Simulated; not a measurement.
## Molecular dynamics, with input and output: CH4FGaS

- system: CH4FGaS, SMILES FC[S][GaH2]
- method: RKS revPBE-d4/6-31G*

The geometry comes from this level: PBE0-D4/def2-TZVP. Figures and captions count atoms from 1; the log counts them from 0 in places.

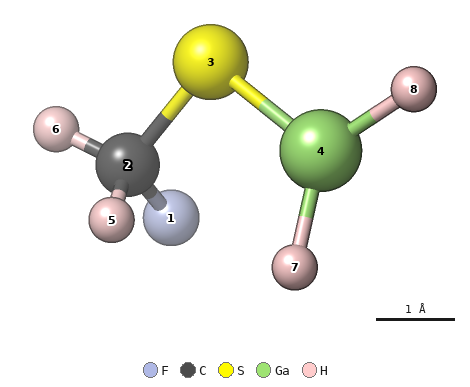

Fig. 1: The starting structure (ball-and-stick view, seen at a tilt; atoms are numbered from 1 in the order of the input). Sticks mark near contacts. Bond lengths as drawn: C–F 1.37 Å, C–H 1.09 Å, C–S 1.81 Å, Ga–H 1.56 Å and Ga–S 2.20 Å.

Summary:

| quantity | value |
| --- | --- |
| outcome | finished |
| mean temperature over the second half | 472 K |
| trajectory | 20 steps, 10 fs |
| ensemble | nvt_nose_hoover |
| temperature in the input | 1000 K |
| time step | 0.5 fs |
| potential energy (last step) | −67017.5279 eV |
| mean-field energy (last step) | −67017.0372 eV |
| dispersion energy (last step) | −0.4907 eV |
| SCF solution under orbital rotations (last step) | stable |
| largest force (length of the vector) (last step) | 4.252 eV/Å |
| dipole moment (last step) | 1.87 D |
| hardware | 4 threads of Arm Neoverse V2, 23 GiB of memory available, shared host |
| wall time | 16 s (CPU time 58 s) |
| peak memory | 0.15 GiB |

So short a trajectory is not equilibrated. The temperature stays far from the 1000 K of the thermostat over the second half: the run isn't equilibrated.

Input file:
```yaml
crystal:
  periodic: [false, false, false]
  atoms:
    - {symbol: F, position_ang: [1.716399, 0.639408, -0.881534]}
    - {symbol: C, position_ang: [0.894439, 1.002598, 0.158391]}
    - {symbol: S, position_ang: [0.431366, -0.419402, 1.170371]}
    - {symbol: Ga, position_ang: [-1.159996, -1.293972, -0.074365]}
    - {symbol: H, position_ang: [0.012805, 1.488842, -0.261279]}
    - {symbol: H, position_ang: [1.442070, 1.694059, 0.801467]}
    - {symbol: H, position_ang: [-1.594859, -0.454253, -1.317302]}
    - {symbol: H, position_ang: [-1.742223, -2.657281, 0.404251]}
basis:
  gaussian: {orbitals: "6-31G*"}
hamiltonian: {xc: {name: revPBE}, dispersion: d4}
md: {timestep: 0.5 fs, n_steps: 20, ensemble: nvt_nose_hoover, temperature: 1000, initial_velocities: maxwell_boltzmann, seed: 444}
```

Run as:
```bash
dft run in.yaml --threads 4 --pin off --events-out ev --progress --plain --max-ram 10444MiB
```

Log:
```
Functional definition: revPBE
  name "revPBE"
  cite "Zhang & Yang, Phys. Rev. Lett. 80, 890 (1998) doi:10.1103/PhysRevLett.80.890"
  cite "Perdew, Burke & Ernzerhof, Phys. Rev. Lett. 77, 3865 (1996) doi:10.1103/PhysRevLett.77.3865"
  parameter kappa = 1.245
  parameter beta = 0.06672455060314922
  exchange = pbe_x(kappa = kappa, mu = beta*pi^2/3)
  correlation = pbe_c(beta = beta)
1077 factors; their error is unknown
mean field evaluation 1: about -67014.9269 eV, gradient 3.9e1 eV
mean field evaluation 2: about -67011.0187 eV, gradient 6.1e1 eV
mean field evaluation 4: about -67017.5502 eV, gradient 3.1e0 eV
mean field evaluation 8: about -67017.5748 eV, gradient 7.4e-2 eV
mean field evaluation 16: about -67017.5274 eV, gradient 8.6e-5 eV
mean field -67017.52743613 eV, -2462.8487071663 hartree, gradient 8.6e-6 eV, S^2 0.000000; 0 other end points of the search recorded, 0 dependent functions left out
the calculation of the forces begins
reference -67017.52749356 eV, -2462.8487092768 hartree; 33, 33 occupied and 59, 59 virtual orbitals, 1077 factors
md step     0: t =     0.00 fs  T =  1000.0 K  F+E_penalty+E_count = -67018.02484633 eV  E_kin = 0.775560 eV  conserved = -67017.24928633 eV  (27 SCF iters)
these checks for a lower state are left out or cut short: starts, cluster_reference, orbital_swaps, neighbouring_geometries, increment
1077 factors; their error is unknown
mean field -67017.51457143 eV, -2462.8482343970 hartree, gradient 9.9e-6 eV, S^2 0.000000; 0 other end points of the search recorded, 0 dependent functions left out
[... from here on the field's lines of each further geometry are left out, up to the last ...]
md step     1: t =     0.50 fs  T =   984.5 K  F+E_penalty+E_count = -67018.01248298 eV  E_kin = 0.763569 eV  conserved = -67017.24891365 eV  (30 SCF iters, 3 dispersion substeps)
md step     2: t =     1.00 fs  T =   923.9 K  F+E_penalty+E_count = -67017.96462621 eV  E_kin = 0.716533 eV  conserved = -67017.24809444 eV  (30 SCF iters, 3 dispersion substeps)
md step     3: t =     1.50 fs  T =   832.9 K  F+E_penalty+E_count = -67017.89314931 eV  E_kin = 0.645980 eV  conserved = -67017.24717374 eV  (30 SCF iters, 3 dispersion substeps)
md step     4: t =     2.00 fs  T =   729.3 K  F+E_penalty+E_count = -67017.81194608 eV  E_kin = 0.565597 eV  conserved = -67017.24636196 eV  (30 SCF iters, 3 dispersion substeps)
md step     5: t =     2.50 fs  T =   629.0 K  F+E_penalty+E_count = -67017.73355428 eV  E_kin = 0.487835 eV  conserved = -67017.24574589 eV  (30 SCF iters, 3 dispersion substeps)
md step     6: t =     3.00 fs  T =   544.5 K  F+E_penalty+E_count = -67017.66762184 eV  E_kin = 0.422329 eV  conserved = -67017.24533980 eV  (31 SCF iters, 3 dispersion substeps)
md step     7: t =     3.50 fs  T =   484.2 K  F+E_penalty+E_count = -67017.62055159 eV  E_kin = 0.375494 eV  conserved = -67017.24513167 eV  (31 SCF iters, 3 dispersion substeps)
md step     8: t =     4.00 fs  T =   452.1 K  F+E_penalty+E_count = -67017.59564410 eV  E_kin = 0.350642 eV  conserved = -67017.24511026 eV  (30 SCF iters, 3 dispersion substeps)
md step     9: t =     4.50 fs  T =   448.9 K  F+E_penalty+E_count = -67017.59326197 eV  E_kin = 0.348132 eV  conserved = -67017.24528043 eV  (30 SCF iters, 3 dispersion substeps)
md step    10: t =     5.00 fs  T =   471.0 K  F+E_penalty+E_count = -67017.61076245 eV  E_kin = 0.365304 eV  conserved = -67017.24566228 eV  (31 SCF iters, 3 dispersion substeps)
md step    11: t =     5.50 fs  T =   510.9 K  F+E_penalty+E_count = -67017.64220881 eV  E_kin = 0.396200 eV  conserved = -67017.24627916 eV  (31 SCF iters, 3 dispersion substeps)
md step    12: t =     6.00 fs  T =   556.2 K  F+E_penalty+E_count = -67017.67812647 eV  E_kin = 0.431357 eV  conserved = -67017.24712265 eV  (31 SCF iters, 3 dispersion substeps)
md step    13: t =     6.50 fs  T =   590.9 K  F+E_penalty+E_count = -67017.70589250 eV  E_kin = 0.458257 eV  conserved = -67017.24808734 eV  (31 SCF iters, 3 dispersion substeps)
md step    14: t =     7.00 fs  T =   597.5 K  F+E_penalty+E_count = -67017.71172127 eV  E_kin = 0.463395 eV  conserved = -67017.24888934 eV  (31 SCF iters, 3 dispersion substeps)
md step    15: t =     7.50 fs  T =   563.4 K  F+E_penalty+E_count = -67017.68532550 eV  E_kin = 0.436965 eV  conserved = -67017.24904190 eV  (31 SCF iters, 3 dispersion substeps)
md step    16: t =     8.00 fs  T =   489.8 K  F+E_penalty+E_count = -67017.62717239 eV  E_kin = 0.379885 eV  conserved = -67017.24808493 eV  (31 SCF iters, 3 dispersion substeps)
md step    17: t =     8.50 fs  T =   398.9 K  F+E_penalty+E_count = -67017.55457227 eV  E_kin = 0.309348 eV  conserved = -67017.24612911 eV  (28 SCF iters, 3 dispersion substeps)
md step    18: t =     9.00 fs  T =   329.4 K  F+E_penalty+E_count = -67017.49874381 eV  E_kin = 0.255478 eV  conserved = -67017.24426615 eV  (31 SCF iters, 3 dispersion substeps)
md step    19: t =     9.50 fs  T =   316.2 K  F+E_penalty+E_count = -67017.48809263 eV  E_kin = 0.245270 eV  conserved = -67017.24391632 eV  (31 SCF iters, 3 dispersion substeps)
the calculation of the forces begins
reference -67017.03719097 eV, -2462.8306909889 hartree; 33, 33 occupied and 59, 59 virtual orbitals, 1077 factors
1077 factors; their error is unknown
mean field evaluation 192: about -67017.0371 eV, gradient 5.4e-4 eV
mean field -67017.03713288 eV, -2462.8306888541 hartree, gradient 1.4e-5 eV, S^2 0.000000; 1 other end points of the search recorded, 0 dependent functions left out
the calculation of the forces begins
reference -67017.03719097 eV, -2462.8306909889 hartree; 33, 33 occupied and 59, 59 virtual orbitals, 1077 factors
md step    20: t =    10.00 fs  T =   365.8 K  F+E_penalty+E_count = -67017.52783882 eV  E_kin = 0.283669 eV  conserved = -67017.24537191 eV  (28 SCF iters, 3 dispersion substeps)
```

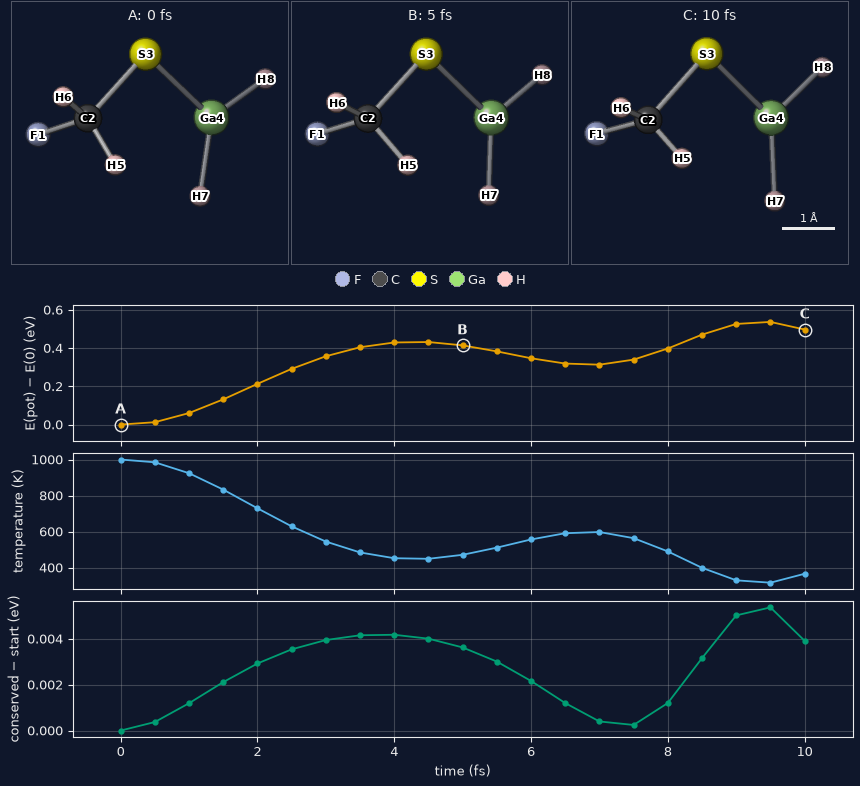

Fig. 2: Frames of the molecular dynamics (ball-and-stick, seen at a tilt) above the curves, on which the letters mark them. The trajectory kept here has 21 frames over 10 fs. The temperature starts at 1000 K, ranges from 316 to 1000 K and averages 472 K over the second half. The potential energy ends 0.497 eV above its first value. The conserved quantity stays within 0.0054 eV. After an unweighted best fit of the last frame on the first, the root-mean-square displacement is 0.16 Å, and H7 has moved furthest (0.31 Å).

```
Total energy: -67017.52789690 eV, -2462.8487240993 hartree
Atom 0 at     1.748904     0.631685    -0.884081 Å, force    -0.727422     0.450477     0.443772 eV/Å
Atom 1 at     0.869604     1.058391     0.155978 Å, force     3.499467    -2.393523     0.326180 eV/Å
Atom 2 at     0.415415    -0.460842     1.165657 Å, force     1.050922     0.870140     0.711827 eV/Å
Atom 3 at    -1.153524    -1.278018    -0.071226 Å, force    -1.217348    -1.046095    -0.662473 eV/Å
Atom 4 at    -0.046808     1.286053    -0.191573 Å, force    -3.228682     1.631562    -1.930095 eV/Å
Atom 5 at     1.382308     1.877034     0.656486 Å, force     0.007601     0.044469     0.733557 eV/Å
Atom 6 at    -1.876531    -0.701919    -1.428196 Å, force     0.520938    -0.020516     0.661848 eV/Å
Atom 7 at    -1.598209    -2.694551     0.599989 Å, force     0.094524     0.463485    -0.284615 eV/Å
Dipole moment:    -0.192654     0.338083    -0.019601 e Å
```

Trajectory as extended XYZ (Å, eV, eV/Å), 12 of the 21 frames kept, from step=0 to step=20:
```
8
Properties=species:S:1:pos:R:3:forces:R:3 step=0 time_fs=0.0 energy=-67018.02485 temperature=1000.0
F     1.7164    0.6394   -0.8815    0.4609  -0.2474  -0.6012
C     0.8944    1.0026    0.1584   -0.0124   0.3242  -0.1047
S     0.4314   -0.4194    1.1704    0.0132  -0.4765   0.6731
Ga   -1.1600   -1.2940   -0.0744   -0.1115  -0.0712  -0.1219
H     0.0128    1.4888   -0.2613   -0.3887   0.2180  -0.0729
H     1.4421    1.6941    0.8015    0.1479   0.3033   0.3077
H    -1.5949   -0.4543   -1.3173   -0.0422   0.1369  -0.1655
H    -1.7422   -2.6573    0.4043   -0.0672  -0.1874   0.0854
8
Properties=species:S:1:pos:R:3:forces:R:3 step=2 time_fs=1.0 energy=-67017.96463 temperature=923.9
F     1.7201    0.6387   -0.8813    0.2514  -0.1927  -0.4971
C     0.8963    1.0077    0.1627   -1.3682   0.5127  -1.0247
S     0.4290   -0.4235    1.1687    0.2020  -0.3719   0.7550
Ga   -1.1593   -1.2922   -0.0741    0.0098  -0.1148   0.0550
H    -0.0680    1.4592   -0.2724    1.1948  -0.1915   0.5110
H     1.4613    1.7116    0.7696   -0.0266   0.4063   0.4633
H    -1.6192   -0.4990   -1.3075   -0.1159   0.3655  -0.4430
H    -1.7211   -2.6413    0.4152   -0.1472  -0.4136   0.1804
8
Properties=species:S:1:pos:R:3:forces:R:3 step=4 time_fs=2.0 energy=-67017.81195 temperature=729.3
F     1.7239    0.6380   -0.8813    0.0476  -0.1398  -0.3822
C     0.8971    1.0131    0.1661   -2.0702   0.4938  -1.5237
S     0.4267   -0.4277    1.1673    0.3786  -0.2498   0.8166
Ga   -1.1586   -1.2904   -0.0738    0.0987  -0.1593   0.1937
H    -0.1378    1.4280   -0.2788    2.2091  -0.2495   0.8041
H     1.4801    1.7330    0.7422   -0.2769   0.3546   0.4977
H    -1.6446   -0.5403   -1.3020   -0.1822   0.5399  -0.6650
H    -1.7015   -2.6293    0.4278   -0.2047  -0.5900   0.2589
8
Properties=species:S:1:pos:R:3:forces:R:3 step=5 time_fs=2.5 energy=-67017.73355 temperature=629.0
F     1.7258    0.6375   -0.8814   -0.0477  -0.1137  -0.3240
C     0.8969    1.0160    0.1674   -2.2022   0.4566  -1.6408
S     0.4255   -0.4298    1.1667    0.4609  -0.1857   0.8413
Ga   -1.1582   -1.2895   -0.0736    0.1189  -0.1835   0.2355
H    -0.1652    1.4115   -0.2792    2.5186  -0.1961   0.8609
H     1.4888    1.7450    0.7302   -0.4231   0.2730   0.4775
H    -1.6579   -0.5591   -1.3015   -0.2042   0.5960  -0.7361
H    -1.6923   -2.6253    0.4350   -0.2211  -0.6467   0.2858
8
Properties=species:S:1:pos:R:3:forces:R:3 step=7 time_fs=3.5 energy=-67017.62055 temperature=484.2
F     1.7296    0.6367   -0.8817   -0.2194  -0.0613  -0.2104
C     0.8951    1.0220    0.1690   -2.1627   0.3715  -1.6996
S     0.4234   -0.4341    1.1657    0.6119  -0.0576   0.8825
Ga   -1.1575   -1.2878   -0.0733    0.0914  -0.2416   0.2459
H    -0.2016    1.3772   -0.2739    2.8347  -0.0060   0.8492
H     1.5026    1.7707    0.7096   -0.7197   0.0399   0.3987
H    -1.6861   -0.5924   -1.3058   -0.2108   0.6352  -0.7719
H    -1.6757   -2.6220    0.4515   -0.2252  -0.6801   0.3055
8
Properties=species:S:1:pos:R:3:forces:R:3 step=9 time_fs=4.5 energy=-67017.59326 temperature=448.9
F     1.7333    0.6358   -0.8821   -0.3630  -0.0062  -0.1046
C     0.8917    1.0284    0.1692   -1.8375   0.2531  -1.6058
S     0.4214   -0.4385    1.1649    0.7439   0.0661   0.9156
Ga   -1.1567   -1.2861   -0.0730   -0.0349  -0.3221   0.1571
H    -0.2110    1.3430   -0.2605    2.8060   0.2433   0.7063
H     1.5095    1.7968    0.6929   -0.9639  -0.2150   0.3167
H    -1.7162   -0.6196   -1.3175   -0.1575   0.5834  -0.6599
H    -1.6611   -2.6252    0.4709   -0.1931  -0.6026   0.2747
8
Properties=species:S:1:pos:R:3:forces:R:3 step=11 time_fs=5.5 energy=-67017.64221 temperature=510.9
F     1.7368    0.6349   -0.8826   -0.4798   0.0542  -0.0091
C     0.8868    1.0349    0.1681   -1.2031   0.0316  -1.3748
S     0.4197   -0.4428    1.1644    0.8553   0.1867   0.9393
Ga   -1.1560   -1.2845   -0.0726   -0.2441  -0.4319  -0.0055
H    -0.1938    1.3110   -0.2404    2.3556   0.5428   0.4126
H     1.5073    1.8208    0.6792   -1.0991  -0.4183   0.2710
H    -1.7478   -0.6413   -1.3354   -0.0499   0.4687  -0.4317
H    -1.6484   -2.6341    0.4930   -0.1349  -0.4336   0.1982
8
Properties=species:S:1:pos:R:3:forces:R:3 step=13 time_fs=6.5 energy=-67017.70589 temperature=590.9
F     1.7400    0.6340   -0.8831   -0.5750   0.1234   0.0786
C     0.8809    1.0415    0.1660   -0.0552  -0.3757  -0.9453
S     0.4182   -0.4470    1.1642    0.9431   0.3113   0.9467
Ga   -1.1553   -1.2829   -0.0722   -0.4985  -0.5674  -0.1994
H    -0.1545    1.2843   -0.2165    1.2534   0.9138  -0.1073
H     1.4947    1.8410    0.6681   -1.0922  -0.5221   0.2803
H    -1.7799   -0.6585   -1.3574    0.0904   0.3280  -0.1446
H    -1.6370   -2.6471    0.5168   -0.0659  -0.2113   0.0909
8
Properties=species:S:1:pos:R:3:forces:R:3 step=15 time_fs=7.5 energy=-67017.68532 temperature=563.4
F     1.7430    0.6332   -0.8835   -0.6539   0.2051   0.1673
C     0.8750    1.0477    0.1631    1.7772  -1.0182  -0.2693
S     0.4170   -0.4512    1.1643    1.0041   0.4507   0.9259
Ga   -1.1546   -1.2813   -0.0718   -0.7553  -0.7149  -0.3843
H    -0.1036    1.2664   -0.1939   -0.6787   1.3626  -0.9061
H     1.4717    1.8562    0.6597   -0.9306  -0.5004   0.3505
H    -1.8111   -0.6726   -1.3807    0.2376   0.1927   0.1446
H    -1.6262   -2.6621    0.5416   -0.0004   0.0223  -0.0286
8
Properties=species:S:1:pos:R:3:forces:R:3 step=16 time_fs=8.0 energy=-67017.62717 temperature=489.8
F     1.7443    0.6328   -0.8837   -0.6865   0.2511   0.2154
C     0.8725    1.0505    0.1615    2.8334  -1.4071   0.1154
S     0.4166   -0.4532    1.1644    1.0245   0.5283   0.9014
Ga   -1.1543   -1.2806   -0.0717   -0.8733  -0.7882  -0.4643
H    -0.0794    1.2621   -0.1852   -1.8397   1.5895  -1.3654
H     1.4568    1.8619    0.6568   -0.7930  -0.4395   0.4084
H    -1.8259   -0.6789   -1.3921    0.3070   0.1336   0.2768
H    -1.6208   -2.6697    0.5540    0.0277   0.1322  -0.0876
8
Properties=species:S:1:pos:R:3:forces:R:3 step=18 time_fs=9.0 energy=-67017.49874 temperature=329.4
F     1.7468    0.6321   -0.8840   -0.7288   0.3498   0.3229
C     0.8694    1.0553    0.1585    4.2728  -2.1239   0.6330
S     0.4158   -0.4571    1.1649    1.0472   0.6968   0.8230
Ga   -1.1539   -1.2793   -0.0714   -1.0739  -0.9263  -0.5892
H    -0.0466    1.2653   -0.1788   -3.5939   1.8693  -2.0573
H     1.4215    1.8706    0.6539   -0.4229  -0.2281   0.5629
H    -1.8533   -0.6906   -1.4125    0.4286   0.0394   0.5008
H    -1.6099   -2.6836    0.5779    0.0709   0.3229  -0.1960
8
Properties=species:S:1:pos:R:3:forces:R:3 step=20 time_fs=10.0 energy=-67017.52784 temperature=365.8
F     1.7489    0.6317   -0.8841   -0.7274   0.4505   0.4438
C     0.8696    1.0584    0.1560    3.4995  -2.3935   0.3262
S     0.4154   -0.4608    1.1657    1.0509   0.8701   0.7118
Ga   -1.1535   -1.2780   -0.0712   -1.2173  -1.0461  -0.6625
H    -0.0468    1.2861   -0.1916   -3.2287   1.6316  -1.9301
H     1.3823    1.8770    0.6565    0.0076   0.0445   0.7336
H    -1.8765   -0.7019   -1.4282    0.5209  -0.0205   0.6618
H    -1.5982   -2.6946    0.6000    0.0945   0.4635  -0.2846
```
